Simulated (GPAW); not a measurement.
# The refractive index n and extinction coefficient k of SiC

Moissanite 3C (SiC) in the cubic space group F4̄3m, with a = 4.358 Å. The run used PBE in GPAW, in the random-phase approximation with local fields, on a mesh of 22 × 22 × 22 k-points, with Lorentzian lines of 0.24 eV full width, widened afterwards by a Gaussian of 0.34 eV to dampen the ripples of the k-mesh. The curves follow from the dielectric function.

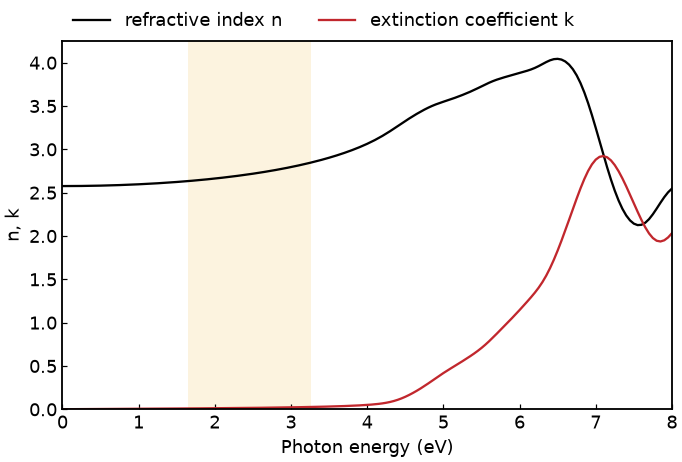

Far below the gap n is 2.57, and at 3 eV it has grown to 2.79. The smallest vertical gap on the mesh is 4.54 eV. n is largest at 6.5 eV, with 4.04. k, which sets how fast the wave dies away, is largest at 7.1 eV (2.92). Past its maximum n falls steeply while k is large: the anomalous dispersion of a strong absorption band. Visible light is shaded.

Small bumps, above all near the onset, can be left over from the k-mesh. Excitons, which would raise the index near the gap, are left out. The smallest gap of all, 1.35 eV on the mesh, is indirect; the weak absorption that sets in there needs phonons and is missing here. Since PBE tends to underestimate gaps, a measured index is probably lower.

Unless a measurement is named, the values are calculated.

Wall times in the study that this comes from, which may hold more runs than are used here (GPAW, PBE, SiC, 2 atoms, cutoff 550 eV), all on 1 thread of Arm Neoverse V1, shared host:

| run | k-mesh | local-field cutoff | wall time |
| --- | --- | --- | --- |
| SCF | 9×9×9 | – | 6 s |
| states at fixed density | 22×22×22 | – | 83 s |
| dielectric function | 22×22×22 | 70 eV | 12 s |

Each time is that of one step. Some steps read the files of earlier runs, which need not all be listed here.
